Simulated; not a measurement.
# LaTaN2O (C2/m): the dielectric response by several routes, part 2 of 2

Wanted: ε∞ of LaTaN2O (C2/m) from perturbation theory, a sum over states and the RPA step of G0W0, with cost.

Linear response on LDA, plane waves, PAW. Known limits of the many-body steps: not at the basis limit; f levels unsure; no spin-orbit coupling; coarse k mesh.

So far. Step 2 (Response to a homogeneous field): One over ε∞ averages 0.09, well under the quarter of exact exchange in PBE0, which by this rule of thumb may open the gap too far. Step 3 (Independent-particle spectrum): The sum gives ε∞ = 8.87, 14.98 and 14.28 without local fields.

### 3. Independent-particle spectrum (continued)

Level of this step: independent-particle optics on LDA, plane waves, PAW.

The loss function has structure finer than the step of the table below, so its rows give means over 2 eV, whole bins alone (the curve runs from 0 to 25 eV). Peaks (eV: height): xx 12.5: 0.637; yy 12.8: 0.935; zz 13.3: 1.13.

Independent particles, no local fields, Gaussian width 0.2 eV. Table of loss function by photon energy; means over each step:

```csv
photon energy (eV),xx,yy,zz
2,0.0189,0.0401,0.0348
4,0.0587,0.0855,0.102
6,0.0990,0.159,0.121
8,0.146,0.153,0.122
10,0.283,0.231,0.197
12,0.477,0.613,0.437
14,0.531,0.541,0.739
16,0.421,0.467,0.580
18,0.399,0.370,0.503
20,0.461,0.374,0.467
22,0.417,0.389,0.337
24,0.994,1.03,0.937
```

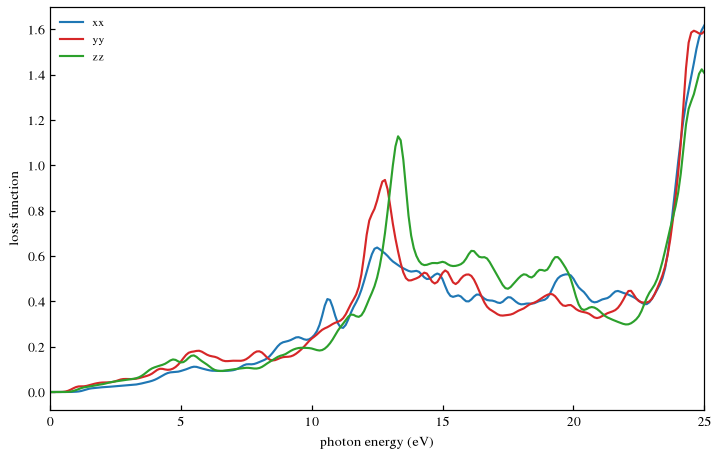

Loss function, plotted against photon energy.

### 4. RPA screening from the G0W0 run

G0W0 replaces the xc potential by the self-energy, built once from these orbitals. Only a window of levels is corrected, while the sums run over the empty bands that the input names.

This step: G0W0 on LDA, plane waves, PAW.

File input.yaml:

```yaml
crystal:
  lattice:
    - [3.983451, -4.035399, 0.0]
    - [3.983451, 4.035399, 0.0]
    - [-3.95767, 0.0, 4.150066]
  atoms:
    - { symbol: La, position: [0.249566, 0.249566, 0.506906] }
    - { symbol: La, position: [0.750434, 0.750434, 0.493094] }
    - { symbol: Ta, position: [0.0, 0.5, 0.0] }
    - { symbol: Ta, position: [0.5, 0.0, 0.0] }
    - { symbol: "N", position: [0.2312, 0.7688, 0.5] }
    - { symbol: "N", position: [0.325549, 0.325549, 0.031479] }
    - { symbol: "N", position: [0.7688, 0.2312, 0.5] }
    - { symbol: "N", position: [0.674451, 0.674451, 0.968521] }
    - { symbol: O, position: [0.810894, 0.189106, 0.0] }
    - { symbol: O, position: [0.189106, 0.810894, 0.0] }
kpoints:
  mp_grid: { grid: [4, 4, 4] }
hamiltonian:
  xc: lda
scf:
  occupations: { method: fixed }
gw:
  n_empty_bands: 731
  ecut_chi: 180.0
  qp_bands: [v3, c3]
  qp_kpoints: band_edges
  screening: { model: contour_deformation }
```

Started as:

```sh
dft run input.yaml --threads 3 --pin off --max-ram 92160MiB --backend cuda --events-out ev --progress --plain --runs-dir out --devices 1 --max-vram 13GiB
```

Numbers of over 12 decimals in the logs are rounded to 6 here.

The log of the run:

```text
GPUs: using 1 of 1 available (devices: 1).
[...]
GPU FFT provider: cuFFT
GPU libraries: cuBLAS 13.8.2, cuFFT 12.4.0, cuSOLVER 12.3.4
Crystal: 10 atoms, lattice volume = 133.423 Å³
Basis set: ecut = 420 eV, 2631 PW (Γ)
Bands: 50, of which v1, the nominal top of the filled ones, is band 40 counted from 1 (39 counted from 0)
Symmetry: 4 space group operations
[...]
k-points: 24 of 64
[...]
13    42     15.0495   -13.8255    -4.9573   -19.5231  0.7409    15.8553    15.7898  root ?
[...]
23    40     13.2406   -19.9923     2.2014   -17.7550  0.7184    13.2046    13.2046  root
    23    41     14.0035   -13.4265    -4.6696   -18.9062  0.7635    14.8349    14.8136  root
    23    42     15.7359   -13.8012    -5.5790   -20.3651  0.7281    16.7508    16.7208  root
    23    43     15.8306   -14.5410    -5.4494   -20.8730  0.7292    16.7425    16.7133  root
[key lines of the parts left out:]
SCF converged after 8 iterations
Free energy (F): -34138.980215 eV
Fermi energy:    13.285472 eV
```

The job ended after 2.3 min (1 × NVIDIA H100 80GB HBM3 (shared by 6 runs) with 3 threads of AMD EPYC 7R13 (Zen 3), shared host; peak memory 4.2 GiB; 4.2 min of CPU time).

Numbers from this step:

```
bands summed                                 : 771
RPA ε∞ on this mesh (eigenvalues)            : 8.709, 16.66, 21.39
plane waves in the screening matrix          : 733
G0W0 gap on the mesh                         : 1.397 eV
k of the valence top                         : -0.5, -0.5, -0.5
k of the conduction bottom                   : 0, 0, 0
starting gap on the mesh                     : 0.5775 eV
least direct G0W0 gap on the computed points : 1.406 eV
```

The gap on the mesh goes from 0.58 eV to 1.40 eV, a correction of +0.82 eV, though a band edge has moved to another state.

Mean over the mesh in bins of 0.25 1/Å. The static inverse dielectric function, diagonal by length of q+G:

```csv
length of q+G (Å⁻¹),"static inverse dielectric function, diagonal"
0.34,0.118
0.77,0.208
0.99,0.269
1.50,0.411
1.75,0.478
2.26,0.602
2.51,0.654
3.01,0.739
3.26,0.772
3.75,0.825
4.00,0.846
4.50,0.883
4.75,0.900
5.25,0.927
5.50,0.939
6.00,0.957
6.25,0.965
6.75,0.976
```

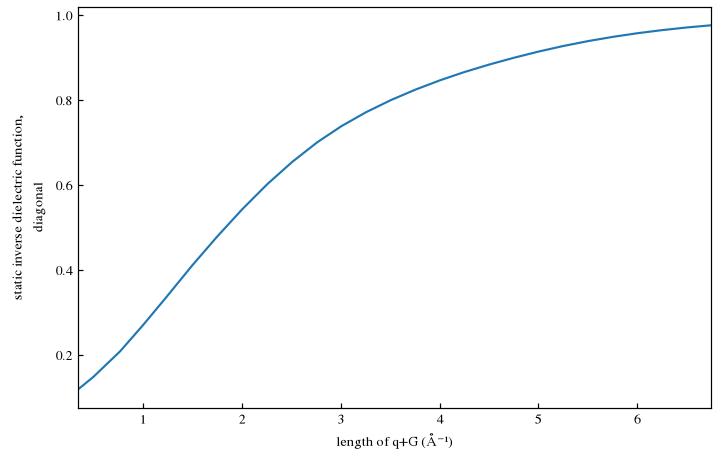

Static inverse dielectric function, diagonal against length of q+G.

### 5. The values together

Times are wall times on 1 × NVIDIA H100 80GB HBM3 (shared by 6 runs) with 3 threads of AMD EPYC 7R13 (Zen 3), shared host, good to a factor of about two.

```
                                          method                            mesh  ε∞, low  middle   high   mean     time
perturbation theory (local fields and xc kernel)  4×4×6 (response on 640 points)     8.53   13.80  14.42  12.25  1.8 min
               sum over states (no local fields)                           6×6×6     8.87   14.28  14.98  12.71  4.5 min
           RPA with local fields, on the GW mesh                           4×4×4     8.71   16.66  21.39  15.59  2.3 min
```

### 6. Summary of results

```yaml
perturbation_theory_local_fields_and_xc_kernel: 8.53, 13.80, 14.42
sum_over_states_no_local_fields: 8.87, 14.28, 14.98
rpa_with_local_fields_on_the_gw_mesh: 8.71, 16.66, 21.39
```

In words: Mean Born effective charge: La1 4.20, Ta3 9.66, N5 -5.05, N6 -5.18, O9 -3.62 e. Distinct peaks of the ε₂ (xx) stand at 4.2 and 7.1 eV; the one at 7.1 eV is strongest. The loss function (xx) has a distinct peak at 12.5 eV. The sum without local fields gives 12.71 in the mean against 12.25 by perturbation theory; local fields lower ε∞ and the xc kernel gives part of it back, though the sum also carries the error of its own mesh. The RPA values on the 4×4×4 mesh average 1.27 times those of perturbation theory (means 15.59 and 12.25, which can hide unlike anisotropies). Without the xc kernel RPA should lie a little lower; it lies higher here. Perturbation theory sums its response on a denser mesh of its own, so the coarser sum of the GW run is the likely cause. LDA usually puts the gap too low, which tends to raise ε∞. Ions are clamped, so the lattice part of the static constant is not in these numbers.

[Paths, hosts, dates, memory and timing lines, banners, echoed tables and standing remarks are left out of the program output.]

[Logs are printed without paths, hosts, clocks, repeated set-up lines and the standing remarks that a program may print on its own settings, such as how far it seeks lower states.]

[Runs of the session that timed out or met a known fault of the program may be left out.]

[Cells called generated may have been cut or substituted from an entry of the Crystallography Open Database or the Materials Project.]

[Hosts, paths, dates, database ids (printed as entryN), source tags and the programs' standing remarks are cut or masked in the printed files.]
